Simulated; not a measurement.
# Charge state +2 of B_i (4-fold void) in MgB2C2 (Pnnm)

Wanted: the geometry of B_i (4-fold void) at charge +2 in MgB2C2 (Pnnm), and the states that it brings. We take a cell of 80 host atoms with 1 B put in.

Program: an electronic-structure code. Level of theory: plane-wave PAW DFT, LDA; relaxation and single points of a defect supercell at fixed charge in a uniform background. Results are calculated unless marked as measured.

**1. Set-up**

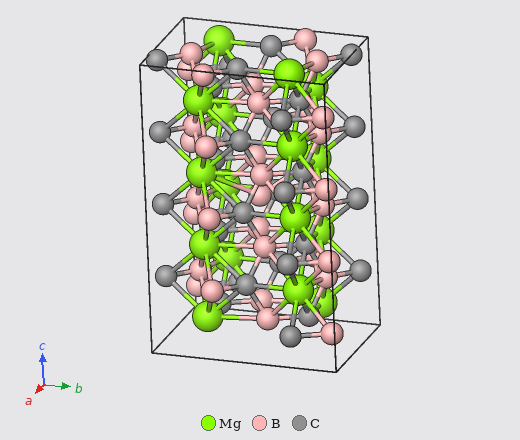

The cell as given, slightly off an axis (magnesium green, boron pink, carbon grey).

The cell holds 81 atoms: 16 Mg, 33 B and 32 C. Its edges and angles: a = 8.421 Å, b = 8.421 Å, c = 10.981 Å, α = 90.0°, β = 90.0°, γ = 66.0°. It derives from MgB2C2 (space group Pnnm). Nearest the centre at fractional (0.250, 0.750, 0.647): B81 at 0.00 Å, B69 at 2.04 Å, B71 at 2.04 Å, C54 at 2.04 Å, C56 at 2.04 Å, B49 at 2.35 Å, B51 at 2.35 Å, C77 at 2.48 Å. The cell carries charge +2.

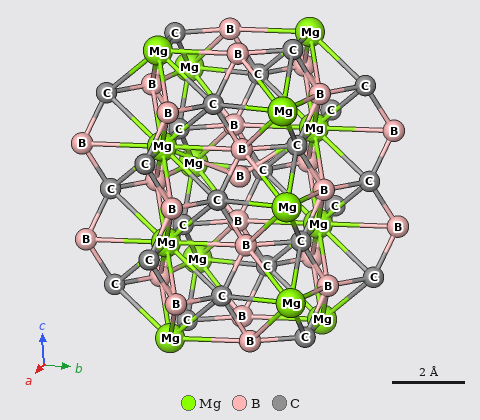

The atoms within 5 Å of the centre.

Coordinates:

```xyz
81
Lattice="4.5840 7.0641 0.0000 -4.5840 7.0641 0.0000 0.0000 0.0000 10.9814" Properties=species:S:1:pos:R:3 pbc="T T T"
Mg   -2.2920    3.5321    1.3727
Mg    2.2920    3.5321    1.3727
Mg    0.0000    0.0000    0.0000
Mg    0.0000    7.0641    0.0000
B    -0.5270    5.1508    1.3727
B    -0.5270   12.2149    1.3727
B     0.5270    1.9133    1.3727
B     0.5270    8.9775    1.3727
B    -1.7649    8.6829    0.0000
B     2.8190    8.6829    0.0000
B    -2.8190    5.4454    0.0000
B     1.7649    5.4454    0.0000
C    -0.9923    1.5575    1.3727
C    -0.9923    8.6217    1.3727
C     0.9923    5.5066    1.3727
C     0.9923   12.5707    1.3727
C    -1.2996    5.0896    0.0000
C     3.2843    5.0896    0.0000
C    -3.2843    9.0387    0.0000
C     1.2996    9.0387    0.0000
Mg   -2.2920    3.5321    4.1180
Mg    2.2920    3.5321    4.1180
Mg    0.0000    0.0000    2.7454
Mg    0.0000    7.0641    2.7454
B    -0.5270    5.1508    4.1180
B    -0.5270   12.2149    4.1180
B     0.5270    1.9133    4.1180
B     0.5270    8.9775    4.1180
B    -1.7649    8.6829    2.7454
B     2.8190    8.6829    2.7454
B    -2.8190    5.4454    2.7454
B     1.7649    5.4454    2.7454
C    -0.9923    1.5575    4.1180
C    -0.9923    8.6217    4.1180
C     0.9923    5.5066    4.1180
C     0.9923   12.5707    4.1180
C    -1.2996    5.0896    2.7454
C     3.2843    5.0896    2.7454
C    -3.2843    9.0387    2.7454
C     1.2996    9.0387    2.7454
Mg   -2.2920    3.5321    6.8634
Mg    2.2920    3.5321    6.8634
Mg    0.0000    0.0000    5.4907
Mg    0.0000    7.0641    5.4907
B    -0.5270    5.1508    6.8634
B    -0.5270   12.2149    6.8634
B     0.5270    1.9133    6.8634
B     0.5270    8.9775    6.8634
B    -1.7649    8.6829    5.4907
B     2.8190    8.6829    5.4907
B    -2.8190    5.4454    5.4907
B     1.7649    5.4454    5.4907
C    -0.9923    1.5575    6.8634
C    -0.9923    8.6217    6.8634
C     0.9923    5.5066    6.8634
C     0.9923   12.5707    6.8634
C    -1.2996    5.0896    5.4907
C     3.2843    5.0896    5.4907
C    -3.2843    9.0387    5.4907
C     1.2996    9.0387    5.4907
Mg   -2.2920    3.5321    9.6087
Mg    2.2920    3.5321    9.6087
Mg    0.0000    0.0000    8.2361
Mg    0.0000    7.0641    8.2361
B    -0.5270    5.1508    9.6087
B    -0.5270   12.2149    9.6087
B     0.5270    1.9133    9.6087
B     0.5270    8.9775    9.6087
B    -1.7649    8.6829    8.2361
B     2.8190    8.6829    8.2361
B    -2.8190    5.4454    8.2361
B     1.7649    5.4454    8.2361
C    -0.9923    1.5575    9.6087
C    -0.9923    8.6217    9.6087
C     0.9923    5.5066    9.6087
C     0.9923   12.5707    9.6087
C    -1.2996    5.0896    8.2361
C     3.2843    5.0896    8.2361
C    -3.2843    9.0387    8.2361
C     1.2996    9.0387    8.2361
B    -2.2920    7.0641    7.1078
```

The host's dielectric constants go in as inputs: (10.44, 6.47, 9.40) for the electrons alone, (15.65, 10.18, 13.20) with the ions, computed on the host (DFPT, LDA).

The cell's shortest repeat is 8.4 Å.

The total moment is held at 1 μB.

**2. Relaxing the atoms, LDA**

Random displacements of about 0.08 Å break the site symmetry at the start, so that the relaxation can reach a distorted minimum if there is one. Forces are taken at one point at (¼, ¼, ¼). The cell holds 2 electrons fewer than the neutral one, with a uniform background that keeps it neutral on the whole. The electron count is odd, so at least one spin is unpaired; this run locks the moment at 1 μB.

qp2_M1.relax/input.yaml

```yaml
crystal:
  lattice:
    - [4.58395364, 7.06414118, 0.0]
    - [-4.58395364, 7.06414118, 0.0]
    - [0.0, 0.0, 2.74535537]
  atoms:
    - { symbol: Mg, position: [0.0, 0.5, 0.5] }
    - { symbol: Mg, position: [0.5, 0.0, 0.5] }
    - { symbol: Mg, position: [0.0, 0.0, 0.0] }
    - { symbol: Mg, position: [0.5, 0.5, 0.0] }
    - { symbol: B, position: [0.30708737, 0.42206067, 0.5] }
    - { symbol: B, position: [0.80708737, 0.92206067, 0.5] }
    - { symbol: B, position: [0.19291263, 0.07793933, 0.5] }
    - { symbol: B, position: [0.69291263, 0.57793933, 0.5] }
    - { symbol: B, position: [0.42206067, 0.80708737, 0.0] }
    - { symbol: B, position: [0.92206067, 0.30708737, 0.0] }
    - { symbol: B, position: [0.07793933, 0.69291263, 0.0] }
    - { symbol: B, position: [0.57793933, 0.19291263, 0.0] }
    - { symbol: C, position: [0.00200226, 0.21848368, 0.5] }
    - { symbol: C, position: [0.50200226, 0.71848368, 0.5] }
    - { symbol: C, position: [0.49799774, 0.28151632, 0.5] }
    - { symbol: C, position: [0.99799774, 0.78151632, 0.5] }
    - { symbol: C, position: [0.21848368, 0.50200226, 0.0] }
    - { symbol: C, position: [0.71848368, 0.00200226, 0.0] }
    - { symbol: C, position: [0.28151632, 0.99799774, 0.0] }
    - { symbol: C, position: [0.78151632, 0.49799774, 0.0] }
  supercell: [1, 1, 4]
  defects: [{ interstitial: { symbol: B, position: [0.25, 0.75, 0.647256] } }]
total_charge: 2
basis:
  ecutwfc: 420
  xc_grid: 2
hamiltonian:
  xc: lda
kpoints:
  mp_grid: { grid: [1, 1, 1], shift: [0.25, 0.25, 0.25] }
magnetization:
  spin_polarized: true
  initial_magnetization: 1
  spin_locking: { lock_magnetization: hard }
scf:
  occupations: { method: fixed }
  max_iter: 80
output:
  forces: true
  charged_corrections: { epsilon: [10.44, 6.47, 9.4], static_epsilon: [15.65, 10.18, 13.2] }
relax:
  f_tol: 0.02
  max_steps: 80
  random_displacement: { amplitude: 0.08, seed: 6107 }
checkpoint:
  write: "../qp2_M1.relax.run"
  compress: false
  write_wavefunctions: true
  write_every: 100000
```

Launch:

```bash
> dft run input.yaml --threads 4 --pin off --max-ram 6594MiB --backend cpu --events-out ev --progress --plain --runs-dir out
```

Numbers of over 12 decimals in the logs are rounded to 6 here.

Output:

```text
[... repeated set-up lines and file paths are left out, and long positions are rounded to six places ...]
Engine: dft, aarch64-unknown-linux-gnu
Pseudopotentials: kind: paw
Pseudopotential: Mg, paw, valence charge 10, recommended cutoff 420 eV (normal), Mg.paw
Pseudopotential: B, paw, valence charge 3, recommended cutoff 420 eV (normal), B.paw
Pseudopotential: C, paw, valence charge 4, recommended cutoff 420 eV (normal), C.paw
Functional definition: SPW92
  exchange = slater_x
  correlation = pw_c
Crystal: 81 atoms, lattice volume = 711.194 Å³
Basis set: ecut = 420 eV, 13849 PW (Γ), exchange–correlation on 120×120×150 points (8 copies of the dense FFT grid, shifted against one another)
Bands: 274, of which v1, the nominal top of the filled ones, is band 193 counted from 1 (192 counted from 0)
Symmetry: 1 space group operations
k-points: 1
Non-local potential: Mg, projectors of the file, l = 0: 3, l = 1: 2, l = 2: 1
Non-local potential: B, projectors of the file, l = 0: 2, l = 1: 2, l = 2: 1
Non-local potential: C, projectors of the file, l = 0: 2, l = 1: 2, l = 2: 1
PAW form: soft (Blöchl's): semilocal exchange-correlation on the pseudo side does not see the compensation charge
PAW frozen core: Mg, regenerated for the run's functional, and the local potential with it (the file was generated under x = pbe(κ = 0.804, μ = 0.219515), c = pbe(β = 0.066725))
PAW frozen core: B, regenerated for the run's functional, and the local potential with it (the file was generated under x = pbe(κ = 0.804, μ = 0.219515), c = pbe(β = 0.066725))
PAW frozen core: C, regenerated for the run's functional, and the local potential with it (the file was generated under x = pbe(κ = 0.804, μ = 0.219515), c = pbe(β = 0.066725))
PAW one-centre angular grid: Mg, 110 points (default); XC on 64 Gauss nodes
PAW one-centre angular grid: B, 110 points (default); XC on 64 Gauss nodes
PAW one-centre angular grid: C, 110 points (default); XC on 64 Gauss nodes
Initial density: superposition of atomic densities (chi_scale 0.1, normalization cell, long waves kept (reshape's long-wave potential 0.03 eV rms))
Starting moments: Σ|m| = 1 μB on 81 of 81 sites
Initial wavefunctions: pseudopotential atomic-orbital guess
Functional: x = slater, c = lda
SCF iter   1: F=—  HF=-43209.634378 eV  |F-HF|=—  |Δ(HF+E_count)|=         —  Δρ=6.16e-2 (↑6.03e-2 ↓6.16e-2)  dr2=1.32e2  dr2_m=4.40e-2  M=1.000 μB ∫|m|=1.003 μB  β_m=0.30  ethr=3.10e-3  ⟨swp⟩=5.0  Hψ=1672  notcnv=0  defer=150
preconditioner: auto → Resta (q_TF=auto, 2.463 Å⁻¹)  ε∞=3.8  [insulator: Δε(μ)=0.168 eV  Ē_g=13.306 eV  n_scr=190 (ndim 8)  ℏωp=22.3 eV  f_vac=0.000  ε∞_Penn≈3.8]
spin=Collinear: Resta preconditioning applied to the charge; magnetization (m = ρ↑ − ρ↓) channel mixes plain (no charge-response kernel on spin).
SCF iter   2: F=—  HF=-43182.982789 eV  |F-HF|=—  |Δ(HF+E_count)|=    2.67e1  Δρ=3.89e-2 (↑3.81e-2 ↓3.89e-2)  dr2=5.09e1  dr2_m=3.52e-2  M=1.000 μB ∫|m|=1.005 μB  β_m=0.53  ethr=3.10e-3  ⟨swp⟩=3.0  Hψ=832  notcnv=0  defer=153
SCF iter   3: F=—  HF=-43164.744498 eV  |F-HF|=—  |Δ(HF+E_count)|=    1.82e1  Δρ=8.22e-3 (↑8.22e-3 ↓8.03e-3)  dr2=2.49e0  dr2_m=4.43e-3  M=1.000 μB ∫|m|=1.061 μB  β_m=0.62  ethr=3.10e-3  ⟨swp⟩=3.5  Hψ=934  notcnv=0  defer=159
SCF iter   4: F=—  HF=-43163.911082 eV  |F-HF|=—  |Δ(HF+E_count)|=   8.33e-1  Δρ=3.00e-3 (↑3.00e-3 ↓2.38e-3)  dr2=4.04e-1  dr2_m=4.25e-3  M=1.000 μB ∫|m|=1.049 μB  β_m=0.64  ethr=6.46e-4  ⟨swp⟩=2.0  Hψ=741  notcnv=0  defer=159
SCF iter   5: F=—  HF=-43163.841751 eV  |F-HF|=—  |Δ(HF+E_count)|=   6.93e-2  Δρ=1.20e-3 (↑1.20e-3 ↓1.09e-3)  dr2=6.51e-2  dr2_m=3.46e-4  M=1.000 μB ∫|m|=1.055 μB  β_m=0.75  ethr=1.05e-4  ⟨swp⟩=2.5  Hψ=578  notcnv=0  defer=159
SCF iter   6: F=—  HF=-43163.832372 eV  |F-HF|=—  |Δ(HF+E_count)|=   9.38e-3  Δρ=4.61e-4 (↑4.61e-4 ↓4.20e-4)  dr2=1.05e-2  dr2_m=3.50e-5  M=1.000 μB ∫|m|=1.058 μB  β_m=0.71  ethr=1.69e-5  ⟨swp⟩=2.0  Hψ=601  notcnv=0  defer=159
SCF iter   7: F=—  HF=-43163.831004 eV  |F-HF|=—  |Δ(HF+E_count)|=   1.37e-3  Δρ=1.50e-4 (↑1.50e-4 ↓1.47e-4)  dr2=6.08e-4  dr2_m=3.50e-6  M=1.000 μB ∫|m|=1.058 μB  β_m=0.80  ethr=2.72e-6  ⟨swp⟩=2.0  Hψ=660  notcnv=0  defer=159
SCF iter   8: F=—  HF=-43163.831032 eV  |F-HF|=—  |Δ(HF+E_count)|=   2.78e-5  Δρ=3.93e-5 (↑3.93e-5 ↓3.72e-5)  dr2=5.63e-5  dr2_m=1.79e-7  M=1.000 μB ∫|m|=1.058 μB  β_m=0.81  ethr=1.58e-7  ⟨swp⟩=3.0  Hψ=806  notcnv=0  defer=155
SCF iter   9: F=-43163.831031 eV  HF=-43163.831036 eV  |F-HF|=4.50e-6  |Δ(HF+E_count)|=   3.61e-6  Δρ=1.15e-5 (↑1.15e-5 ↓1.12e-5)  dr2=7.12e-6  dr2_m=1.45e-8  M=1.000 μB ∫|m|=1.058 μB  ethr=2.60e-9  ⟨swp⟩=4.0  Hψ=1320  notcnv=0
SCF 1 converged in 9 iterations: F = -43163.831031 eV  dr2 = 7.12e-6
  greatest PAW one-centre occupation: 1.000 electrons in one spin orbital (limit 2), on the Mg atom at site 21 (counted from 0), in its partial waves of l = 1
relax step   1: F+E_penalty+E_count = -43163.83103104 eV  Δ(F+E_penalty+E_count) = +0.000e0 eV  max|allowed force component| = 4.164e0 eV/Å  Δτ_max = 0.0000 Å  (9 SCF iters, dr2 threshold 1.00e-5 eV, accepted)
[... the SCF cycles and remarks between the steps are left out from here to the last step ...]
relax step   2: F+E_penalty+E_count = -43168.42060563 eV  Δ(F+E_penalty+E_count) = -4.590e0 eV  max|allowed force component| = 1.873e0 eV/Å  Δτ_max = 0.1149 Å  (7 SCF iters, dr2 threshold 1.00e-4 eV, accepted)
relax step   3: F+E_penalty+E_count = -43170.42092361 eV  Δ(F+E_penalty+E_count) = -2.000e0 eV  max|allowed force component| = 1.023e0 eV/Å  Δτ_max = 0.2000 Å  (6 SCF iters, dr2 threshold 1.00e-4 eV, accepted)
relax step   4: F+E_penalty+E_count = -43170.88580642 eV  Δ(F+E_penalty+E_count) = -4.649e-1 eV  max|allowed force component| = 8.232e-1 eV/Å  Δτ_max = 0.1982 Å  (6 SCF iters, dr2 threshold 1.00e-4 eV, accepted)
relax step   5: F+E_penalty+E_count = -43171.03839104 eV  Δ(F+E_penalty+E_count) = -1.526e-1 eV  max|allowed force component| = 1.548e-1 eV/Å  Δτ_max = 0.0765 Å  (5 SCF iters, dr2 threshold 1.00e-4 eV, accepted)
relax step   6: F+E_penalty+E_count = -43171.03080475 eV  Δ(F+E_penalty+E_count) = +7.586e-3 eV  max|allowed force component| = 2.774e-1 eV/Å  Δτ_max = 0.0915 Å  (7 SCF iters, dr2 threshold 1.50e-6 eV, rejected (line search))
relax step   7: F+E_penalty+E_count = -43171.06500667 eV  Δ(F+E_penalty+E_count) = -2.662e-2 eV  max|allowed force component| = 7.151e-2 eV/Å  Δτ_max = 0.0457 Å  (7 SCF iters, accepted)
relax step   8: F+E_penalty+E_count = -43171.07127393 eV  Δ(F+E_penalty+E_count) = -6.267e-3 eV  max|allowed force component| = 4.192e-2 eV/Å  Δτ_max = 0.0486 Å  (7 SCF iters, accepted)
relax step   9: F+E_penalty+E_count = -43171.02377276 eV  Δ(F+E_penalty+E_count) = +4.750e-2 eV  max|allowed force component| = 4.327e-1 eV/Å  Δτ_max = 0.0757 Å  (7 SCF iters, rejected (line search))
relax step  10: F+E_penalty+E_count = -43171.07221819 eV  Δ(F+E_penalty+E_count) = -9.443e-4 eV  max|allowed force component| = 3.501e-2 eV/Å  Δτ_max = 0.0089 Å  (7 SCF iters, accepted)
relax step  11: F+E_penalty+E_count = -43171.07242638 eV  Δ(F+E_penalty+E_count) = -2.082e-4 eV  max|allowed force component| = 3.090e-2 eV/Å  Δτ_max = 0.0098 Å  (5 SCF iters, dr2 threshold 4.21e-7 eV, accepted)
relax step  12: F+E_penalty+E_count = -43171.07236442 eV  Δ(F+E_penalty+E_count) = +6.196e-5 eV  max|allowed force component| = 2.039e-2 eV/Å  Δτ_max = 0.0138 Å  (5 SCF iters, dr2 threshold 6.66e-7 eV, rejected (line search))
relax step  13: F+E_penalty+E_count = -43171.07242640 eV  Δ(F+E_penalty+E_count) = -2.459e-8 eV  max|allowed force component| = 3.087e-2 eV/Å  Δτ_max = 0.0000 Å  (6 SCF iters, accepted)
relax step  14: F+E_penalty+E_count = -43171.07236291 eV  Δ(F+E_penalty+E_count) = +6.349e-5 eV  max|allowed force component| = 2.049e-2 eV/Å  Δτ_max = 0.0139 Å  (5 SCF iters, dr2 threshold 7.42e-7 eV, rejected (line search))
SCF iter   1: F=—  HF=-43171.072878 eV  |F-HF|=—  |Δ(HF+E_count)|=         —  Δρ=1.81e-4 (↑1.79e-4 ↓1.81e-4)  dr2=9.22e-4  dr2_m=4.61e-6  M=1.000 μB ∫|m|=1.038 μB  β_m=0.30  ethr=2.37e-6  ⟨swp⟩=4.0  Hψ=943  notcnv=0  defer=159
SCF iter   2: F=—  HF=-43171.072713 eV  |F-HF|=—  |Δ(HF+E_count)|=   1.65e-4  Δρ=1.21e-4 (↑1.20e-4 ↓1.21e-4)  dr2=3.62e-4  dr2_m=2.25e-6  M=1.000 μB ∫|m|=1.038 μB  β_m=0.55  ethr=2.40e-7  ⟨swp⟩=1.0  Hψ=564  notcnv=0  defer=154
SCF iter   3: F=—  HF=-43171.072584 eV  |F-HF|=—  |Δ(HF+E_count)|=   1.29e-4  Δρ=2.20e-5 (↑2.20e-5 ↓2.16e-5)  dr2=1.03e-5  dr2_m=1.13e-7  M=1.000 μB ∫|m|=1.038 μB  β_m=0.60  ethr=9.41e-8  ⟨swp⟩=2.0  Hψ=651  notcnv=0  defer=154
SCF iter   4: F=—  HF=-43171.072582 eV  |F-HF|=—  |Δ(HF+E_count)|=   1.49e-6  Δρ=6.09e-6 (↑5.78e-6 ↓6.09e-6)  dr2=6.94e-7  dr2_m=8.17e-9  M=1.000 μB ∫|m|=1.038 μB  β_m=0.78  ethr=2.68e-9  ⟨swp⟩=2.0  Hψ=747  notcnv=0  defer=154
SCF iter   5: F=-43171.072582 eV  HF=-43171.072582 eV  |F-HF|=1.86e-8  |Δ(HF+E_count)|=   5.86e-8  Δρ=1.01e-6 (↑9.93e-7 ↓1.01e-6)  dr2=3.61e-8  dr2_m=2.97e-10  M=1.000 μB ∫|m|=1.038 μB  ethr=2.60e-11  ⟨swp⟩=4.0  Hψ=1336  notcnv=0
SCF 15 converged in 5 iterations: F = -43171.072582 eV  dr2 = 3.61e-8
relax step  15: F+E_penalty+E_count = -43171.07258234 eV  Δ(F+E_penalty+E_count) = -1.559e-4 eV  max|allowed force component| = 2.850e-3 eV/Å  Δτ_max = 0.0060 Å  (5 SCF iters, accepted)
NSCF: frozen V_eff on 1 k-points
the band table was solved once a step of the walk had ended and its energy, with any forces and stress, was formed, with the checks that follow a solve (2638 applications of the Hamiltonian). They found nothing against the state; [...]
SCF converged after 5 iterations
Magnetization: 1.0000 μB (193.0000 up, 192.0000 down)
Absolute magnetization: 1.0387 μB (∫|ρ↑−ρ↓|, with the PAW one-centre terms)
Spin contamination: 0.0010 ħ² per cell (⟨S²⟩ above its minimum at these occupations)
Per-site moments (μB) at R_I (Å): [(0.000680376, 0.948159), (0.000875277, 0.948381), (0.000489551, 0.946600), [... 78 left out ...]
Free energy (F): -43171.072582 eV
Harris-Foulkes:  -43171.072582 eV  (|F-HF|=1.86e-8)
Internal energy: -43171.072582 eV  (E = F + TS)
E sigma→0 (E₀):  -43171.072582 eV
Fermi energy:    8.528846 (↑ 8.528846, ↓ 8.132566) eV
--- Per-component energies (eV) ---
  E_band       = -4754.942845
  E_kinetic    = 5770.595419
  E_local      = -29661.315620  (includes V_loc(G=0)·N_el)
  E_nonlocal   = 2833.595815
  E_hartree    = 10431.559122
  E_xc         = -3062.142392
  E_vxc        = -3778.911491  (∫ρ·V_xc dr)
  E_paw        = -9661.554738  (= ΣΔE_a)
  E_vpaw       = -782.024631  (= ΣTr[D̂ρ^β])
  E_aug_tail   = 0.000254  (compensation charges beyond the density's cutoff)
  E_ewald      = -19827.741283
  E_core_change = 5.930841  (= ΣΔE_core)
  E_smearing   = -0.000000  (= −TS)
  E_closure    = 0.000000  (closes the sum)
  E_deformation_potential = 34.584471  (in the stress; not in F)
  Σ components = -43171.072582   (vs F -43171.072582, Δ=0.00e0)
--- Forces (eV/Å), atoms counted from 1 ---
  atom   1  Mg     0.00025565    -0.00060545     0.00002003
  atom   2  Mg     0.00016143    -0.00076768    -0.00006138
  [... 46 atoms left out ...]
  atom  49  B      0.00107641    -0.00073616     0.00036076
  [... 1 atom left out ...]
  atom  51  B      0.00107280     0.00038644     0.00178737
  [... 2 atoms left out ...]
  atom  54  C      0.00175126    -0.00026923     0.00037942
  [... 1 atom left out ...]
  atom  56  C      0.00108157    -0.00160933    -0.00057409
  [... 7 atoms left out ...]
  atom  64  Mg     0.00050869     0.00024702    -0.00035006
  [... 4 atoms left out ...]
  atom  69  B      0.00042101     0.00140582     0.00125684
  [... 1 atom left out ...]
  atom  71  B      0.00082703    -0.00026631    -0.00133821
  [... 5 atoms left out ...]
  atom  77  C      0.00004085    -0.00029155    -0.00232654
  [... 1 atom left out ...]
  atom  79  C      0.00045546     0.00159692     0.00130060
  [... 1 atom left out ...]
  atom  81  B     -0.00087214     0.00056354     0.00041204
  max |Σ_I F_I| component: 6.34e-5 eV/Å
--- Charged-cell corrections in eV (Makov–Payne, q = +2.000 e, ε = [15.650, 10.180, 13.200]) ---
  F (periodic)     = -43171.072582  (uncorrected; the corrections below are reported, never added to it)
  E_corr1          = +0.698539  (monopole, q²α_M/2ε̄L, of the cell on which ε is isotropic)
  F Makov-Payne    = -43170.374043  (F + E_corr1; no measured alignment; for a localised charge, not one spread in a band: unchecked)
  no potential alignment in this run, which stands beside a crystal: run the host's input off dft write-host-input, and read the two finished runs by dft place-levels (neither reads a slab, a wire or a sheet, whose cell leaves a vacuum)
--- Band table (eV) ---
  k-point 0 ↑: bands = ["-66.4107", "-66.3949", "-66.1460", "-66.1418", [... 266 left out ...] "17.6667", "17.7285", "17.7646", "17.8020"]
  k-point 0 ↓: bands = ["-66.4103", "-66.3944", "-66.1449", "-66.1412", [... 266 left out ...] "17.6814", "17.7473", "17.7822", "17.8193"]
--- Relaxed structure (15 steps of the walk, 11 accepted, 0 SCFs on fresh bases) ---
  F+E_penalty+E_count = -43171.07258234 eV   max|allowed force component| = 2.850e-3 eV/Å
  atoms:
    - { symbol: Mg, position: [-0.002909, 0.503386, 0.125551] }
    - { symbol: Mg, position: [0.501700, -0.003366, 0.125423] }
    [... 46 atoms left out ...]
    - { symbol: B, position: [0.400442, 0.815415, 0.495083] }
    [... 1 atom left out ...]
    - { symbol: B, position: [0.098384, 0.685881, 0.495537] }
    [... 2 atoms left out ...]
    - { symbol: C, position: [0.450454, 0.713609, 0.623278] }
    [... 1 atom left out ...]
    - { symbol: C, position: [1.048807, 0.788602, 0.623517] }
    [... 7 atoms left out ...]
    - { symbol: Mg, position: [0.506308, 0.482060, 0.755104] }
    [... 4 atoms left out ...]
    - { symbol: B, position: [0.393127, 0.811529, 0.756987] }
    [... 1 atom left out ...]
    - { symbol: B, position: [0.108099, 0.687939, 0.756773] }
    [... 5 atoms left out ...]
    - { symbol: C, position: [0.224013, 0.486762, 0.750638] }
    [... 1 atom left out ...]
    - { symbol: C, position: [0.272978, 1.011030, 0.750137] }
    [... 1 atom left out ...]
    - { symbol: B, position: [0.247800, 0.756001, 0.659691] }
```

It took 4.7 min on 4 threads of Arm Neoverse V1, shared host; peak memory 2.2 GiB.

(Part 1 of 2 ends here.)

[Logs are printed without paths, hosts, clocks, repeated set-up lines and the standing remarks that a program may print on its own settings, such as how far it seeks lower states.]

[Hosts, paths, dates, database ids (printed as entryN), source tags and the programs' standing remarks are cut or masked in the printed files.]

[A defect's name tells the site on which it was built; relaxed atoms can leave that site.]

[For some hosts the program warned that the k-mesh of the response run may be too coarse for force constants and the static dielectric constant; such warnings are not shown here.]
